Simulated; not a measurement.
LuTlS$_{2}$: band-structure calculation (part 1 of 2)

The run: band-structure calculation of LuTlS$_{2}$ (R-3m, 4 atoms in the cell). Method and program: DFT, r2SCAN, plane waves, PAW, no spin polarisation.

The structure derives from a Materials Project entry. The geometry comes from this level: r2scan-rvv10 (a point of a series of strains). It belongs to a series of runs on one base structure; here: epitaxial_xy strain +2.6%.

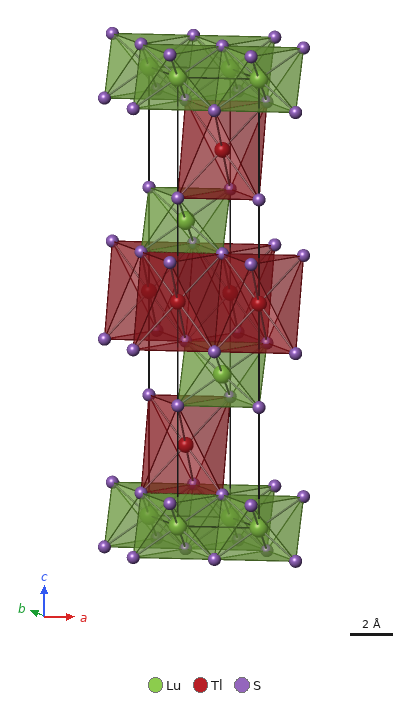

Fig. 1: The input geometry (polyhedral view of the cell 3 times as large as that of the calculation, set on its symmetry axes, seen slightly off an axis; polyhedra are completed across the faces of the cell). An atom can appear more than once, as a periodic image.

## The input
```yaml
crystal:
  lattice:
    - [1.9994074894, 1.1543584522, 7.3374849055]
    - [-1.9994074894, 1.1543584522, 7.3374849055]
    - [0.0, -2.3087169044, 7.3374849055]
  atoms:
    - { symbol: Lu, position: [0.0, 0.0, 0.0] }
    - { symbol: Tl, position: [0.5, 0.5, 0.5] }
    - { symbol: S, position: [0.7313488844, 0.7313488844, 0.7313488844] }
    - { symbol: S, position: [0.2686511156, 0.2686511156, 0.2686511156] }
kpoints:
  mp_grid: { grid: [8, 8, 8] }
  band_path:
    path:
      - [0.0, 0.0, 0.0]
      - [0.5, 0.5, 0.5]
      - [0.8182158785, 0.1817841215, 0.5]
      - [0.5, -0.1817841215, 0.1817841215]
      - [0.5, 0.0, 0.0]
      - [0.3408920608, -0.3408920608, 0.0]
      - [0.6591079392, 0.0, 0.3408920608]
      - [0.5, 0.0, 0.5]
      - [-0.015625, -0.5, -0.5]
    npoints: 1
hamiltonian:
  xc: r2scan
scf:
  occupations: { method: fixed }
  n_extra_bands: 5
output:
  forces: true
  stress: true
  eigenvalues: true
  write_density: true
  write_potential: true
  elf: true
  volumetric_format: npy
```

Machine: 4 threads of Arm Neoverse V1, 24 GiB of memory available, shared host.

Command:
```bash
dft run input.yaml --threads 4 --pin off --max-ram 4608MiB --backend cpu --events-out ev --progress --plain --runs-dir out
```

## Output
```
basis.fft_grid_basis auto: the FFT boxes are laid along the combinations [[1, -1, 0], [0, 1, 0], [0, -1, 1]] of the cell's own vectors, 3.999, 7.692 and 3.999 Å long. The dense box has 30×60×30 points. Along the cell's own vectors, as sized, it would have 60×60×60, 4.00 times as many. Of the 12 symmetry operations that the crystal satisfies within crystal.symmetry.tolerance (time reversal apart; of a slab, those that keep its plane) the dense box along the cell's own vectors carries 12, and the one as laid loses 8 of those. basis.fft_grid_basis: typed keeps the cell's own vectors: state it where this run's energies or levels are differenced outside the engine with another run's, or held beside a run that keeps those vectors. Those combinations have planes normal to reciprocal vector 3, as the cell's own vectors have. Each planar average written beside output.write_density, output.write_potential has a row for each plane of the box: 30. The volumetric files lie along those combinations, not along the cell's own vectors: a cube or XSF file states them, and fields.json those of NumPy files.
scf.n_extra_bands = 5 over 25 filled bands (N_el = 50.0): the run solves 30 bands
Engine: dft, aarch64-unknown-linux-gnu
Pseudopotentials: kind: paw
Pseudopotential: Lu, paw, valence charge 25, recommended cutoff 500 eV (meta_gga), Lu.paw
Pseudopotential: Tl, paw, valence charge 13, recommended cutoff 500 eV (meta_gga), Tl.paw
Pseudopotential: S, paw, valence charge 6, recommended cutoff 500 eV (meta_gga), S.paw
Functional definition: r2SCAN
  parameter k0 = 0.174
  parameter k1 = 0.065
  parameter a1 = 4.9479
  exchange = r2scan_x(k0 = k0, k1 = k1, a1 = a1)
  correlation = r2scan_c
Crystal: 4 atoms, lattice volume = 101.611 Å³
Basis set: ecut = 500 eV, 2583 PW (Γ), FFT grids on a1−a2, a2, −a2+a3, exchange–correlation on 120×240×120 points (64 copies of the dense FFT grid, shifted against one another)
Bands: 30, of which v1, the nominal top of the filled ones, is band 25 counted from 1 (24 counted from 0)
Symmetry: 12 space group operations
Space group: R-3m (ITA 166), of the structure as read, at distance tolerance 4.7e-5 Å
k-points: 65 of 512
Non-local potential: Lu, projectors of the file, l = 0: 3, l = 1: 2, l = 2: 2, l = 3: 3
Non-local potential: Tl, projectors of the file, l = 0: 2, l = 1: 2, l = 2: 2, l = 3: 1
Non-local potential: S, projectors of the file, l = 0: 2, l = 1: 2, l = 2: 2
PAW form: soft (Blöchl's): semilocal exchange-correlation on the pseudo side does not see the compensation charge
PAW frozen core: Lu, regenerated for the run's functional (the file was generated under x = pbe(κ = 0.804, μ = 0.2195149727645171), c = pbe(β = 0.06672455060314922))
PAW frozen core: Tl, regenerated for the run's functional (the file was generated under x = pbe(κ = 0.804, μ = 0.2195149727645171), c = pbe(β = 0.06672455060314922))
PAW frozen core: S, regenerated for the run's functional (the file was generated under x = pbe(κ = 0.804, μ = 0.2195149727645171), c = pbe(β = 0.06672455060314922))
PAW one-centre angular grid: Lu, 974 points (default); XC on 160 Gauss nodes
PAW one-centre angular grid: Tl, 590 points (default); XC on 160 Gauss nodes
PAW one-centre angular grid: S, 302 points (default); XC on 160 Gauss nodes
Initial density: superposition of atomic densities (neutral atoms: chi_scale 0, normalization atom), corrected by the library's trained network
Initial wavefunctions: pseudopotential atomic-orbital guess
Functional: x = r2scan, c = r2scan; τ floored in thin density (d = 2e-4 eV/Å³)
SCF iter   1: F=—  HF=-28020.644249 eV  |F-HF|=—  |Δ(HF+E_count)|=         —  Δρ=7.21e-3  dr2=3.72e-2  dr2_τ=2.59e-2  ethr=1.77e-3  ⟨swp⟩=4.6  Hψ=6736  notcnv=0  defer=181
preconditioner: auto → Resta (q_TF=auto, 2.424 Å⁻¹)  ε∞=6.4  [insulator: Δε(μ)=1.559 eV  Ē_g=10.310 eV  n_scr=28 (ndim 8)  ℏωp=23.9 eV  f_vac=0.017  ε∞_Penn≈6.4]
SCF iter   2: F=—  HF=-28020.654910 eV  |F-HF|=—  |Δ(HF+E_count)|=   1.07e-2  Δρ=4.43e-3  dr2=1.39e-2  dr2_τ=3.16e-3  ethr=7.44e-5  ⟨swp⟩=3.0  Hψ=4368  notcnv=0  defer=190
SCF iter   3: F=—  HF=-28020.645050 eV  |F-HF|=—  |Δ(HF+E_count)|=   9.86e-3  Δρ=2.51e-3  dr2=4.42e-3  dr2_τ=2.08e-4  ethr=2.79e-5  ⟨swp⟩=2.9  Hψ=3745  notcnv=0  defer=192
SCF iter   4: F=—  HF=-28020.644947 eV  |F-HF|=—  |Δ(HF+E_count)|=   1.03e-4  Δρ=5.85e-4  dr2=2.32e-4  dr2_τ=3.59e-5  ethr=8.85e-6  ⟨swp⟩=2.0  Hψ=3838  notcnv=0  defer=192
SCF iter   5: F=—  HF=-28020.645017 eV  |F-HF|=—  |Δ(HF+E_count)|=   7.02e-5  Δρ=1.46e-4  dr2=1.94e-5  dr2_τ=1.14e-6  ethr=4.64e-7  ⟨swp⟩=3.0  Hψ=3575  notcnv=0  defer=125
SCF iter   6: F=—  HF=-28020.645025 eV  |F-HF|=—  |Δ(HF+E_count)|=   8.04e-6  Δρ=2.99e-5  dr2=1.03e-6  dr2_τ=6.10e-8  ethr=3.87e-8  ⟨swp⟩=2.0  Hψ=2790  notcnv=0  defer=66
SCF iter   7: F=-28020.645026 eV  HF=-28020.645026 eV  |F-HF|=5.76e-9  |Δ(HF+E_count)|=   2.48e-7  Δρ=5.69e-6  dr2=5.66e-8  dr2_τ=1.03e-9  ethr=2.00e-10  ⟨swp⟩=12.6  Hψ=17626  notcnv=0
SCF 1 converged in 7 iterations: F = -28020.645026 eV  dr2 = 5.66e-8
  greatest PAW one-centre occupation: 0.996 electrons in one spin orbital (limit 2), on the Lu atom at site 0 (counted from 0), in its partial waves of l = 0
```

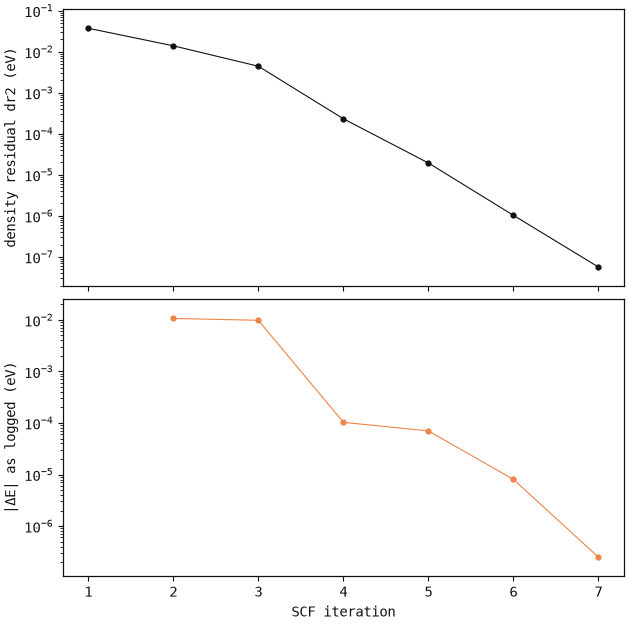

Fig. 2: Convergence of the self-consistent field: density residual dr2 and size of the energy change against the SCF iteration. The residual falls at every step.

```
NSCF: frozen V_eff on 9 k-points
SCF converged after 7 iterations
Free energy (F): -28020.645026 eV
Harris-Foulkes:  -28020.645026 eV  (|F-HF|=5.76e-9)
Internal energy: -28020.645026 eV  (E = F + TS)
E sigma→0 (E₀):  -28020.645026 eV
Fermi energy:    8.699824 eV
--- Per-component energies (eV) ---
  E_band       = -123.799069
  E_kinetic    = 964.898050
  E_local      = -9582.926220  (includes V_loc(G=0)·N_el)
  E_nonlocal   = 944.046317
  E_hartree    = 4037.655306
  E_xc         = -619.102457
  E_vxc        = -640.505124  (∫ρ·V_xc dr)
  E_paw        = -18791.154931  (= ΣΔE_a)
  E_vpaw       = 78.638815  (= ΣTr[D̂ρ^β])
  E_aug_tail   = 0.000033  (compensation charges beyond the density's cutoff)
  E_vtau       = 36.750771  (kinetic-family band-sum trace: ∫τ·v_τ [+ j·A + Jᵃ·Aᵃ] dr)
  E_ewald      = -4975.558875
  E_core_change = 1.497751  (= ΣΔE_core)
  E_smearing   = -0.000000  (= −TS)
  E_closure    = 0.000000  (closes the sum)
  Σ components = -28020.645026   (vs F -28020.645026, Δ=0.00e0)
--- Forces (eV/Å), atoms counted from 1 ---
  atom   1  Lu     0.00000000     0.00000000     0.00000000
  atom   2  Tl     0.00000000     0.00000000     0.00000000
  atom   3  S     -0.00000000    -0.00000000    -0.01310117
  atom   4  S      0.00000000     0.00000000     0.01310117
  max |Σ_I F_I| component: 4.63e-18 eV/Å
--- Stress (GPa, compression-positive) ---
       -1.549791       0.000000       0.000000
        0.000000      -1.549791      -0.000000
        0.000000      -0.000000       0.969140
  P = ⅓ Tr σ = -0.7101 GPa (-7.101 kbar)
--- Band table (eV; the first three rows and the last of 65) ---
  k-point 0: bands = ["-49.0006", "-19.0920", "-18.9709", "-18.9709", "-4.8543", "-3.8066", "-2.7983", "-2.7983", "-2.7445", "-2.6581", "-2.6581", "1.7631", "3.8345", "3.8345", "3.8354", "3.8890", "3.9019", "3.9019", "3.9375", "5.7484", "5.7484", "6.3247", "6.6643", "7.4130", "7.4130", "11.7481", "11.7481", "11.9764", "12.5144", "14.4373"]
  k-point 1: bands = ["-49.0002", "-19.0883", "-18.9882", "-18.9746", "-4.7335", "-3.8429", "-2.7980", "-2.7774", "-2.7287", "-2.6618", "-2.6404", "1.9408", "3.8312", "3.8399", "3.8472", "3.8905", "3.9003", "3.9013", "3.9292", "5.3113", "5.7927", "5.9433", "6.9841", "7.2308", "7.4271", "11.5684", "12.0600", "12.1592", "12.3949", "13.4740"]
  k-point 2: bands = ["-48.9993", "-19.0796", "-19.0296", "-18.9835", "-4.4334", "-3.9053", "-2.8101", "-2.7261", "-2.6915", "-2.6707", "-2.6027", "2.3903", "3.8250", "3.8523", "3.8636", "3.8943", "3.9006", "3.9048", "3.9129", "4.9310", "5.1198", "5.8714", "6.8877", "7.0026", "7.2802", "11.1678", "12.0008", "12.6440", "12.6845", "13.0268"]
  k-point 64: bands = ["-49.0006", "-19.0920", "-18.9709", "-18.9709", "-4.7381", "-3.9903", "-2.7982", "-2.7982", "-2.7425", "-2.6579", "-2.6579", "2.2884", "3.8356", "3.8356", "3.8890", "3.9020", "3.9020", "3.9375", "3.9556", "4.3636", "5.7091", "5.7091", "7.4867", "7.4867", "8.6998", "11.2937", "11.7005", "11.7005", "12.8694", "13.7182"]
```

## File bands.tsv
```
# k_distance	band_0	band_1	band_2	band_3	band_4	band_5	band_6	band_7	band_8	band_9	band_10	band_11	band_12	band_13	band_14	band_15	band_16	band_17	band_18	band_19	band_20	band_21	band_22	band_23	band_24	band_25	band_26	band_27	band_28	band_29
# fermi_ev = 8.699824
# lock_threshold_ev = 1e-6
# [0, 0, 0] at k_distance = 0.000000
# [0.5, 0.5, 0.5] at k_distance = 0.428157
# [0.8182158785, 0.1817841215, 0.5] at k_distance = 1.428158
# [0.5, -0.1817841215, 0.1817841215] at k_distance = 1.725219
# [0.5, 0, 0] at k_distance = 2.296480
# [0.3408920608, -0.3408920608, 0] at k_distance = 2.851180
# [0.6591079392, 0, 0.3408920608] at k_distance = 3.139567
# [0.5, 0, 0.5] at k_distance = 3.639568
# [-0.015625, -0.5, -0.5] at k_distance = 4.702136
# levels_relative_to = fermi_ev
# free_energy_ev = -28020.645026
# largest_residual_norms_ev = 9.468e-4 9.822e-4 8.497e-4 1.089e-3 1.004e-3 1.027e-3 5.182e-4 4.753e-4 4.382e-4 5.840e-4 5.362e-4 1.180e-3 3.503e-3 3.391e-3 3.467e-3 5.767e-3 6.381e-3 5.221e-3 4.648e-3 1.568e-3 1.644e-3 2.386e-3 1.844e-3 9.906e-4 8.252e-4 9.726e-4 9.444e-4 2.787e-3 2.776e-3 2.778e-3
```

Timing: the r2SCAN single point behind this (4 atoms in its input) needed 11 s on 4 threads of Arm Neoverse V1. The machine was shared with other jobs. The program was a development build.
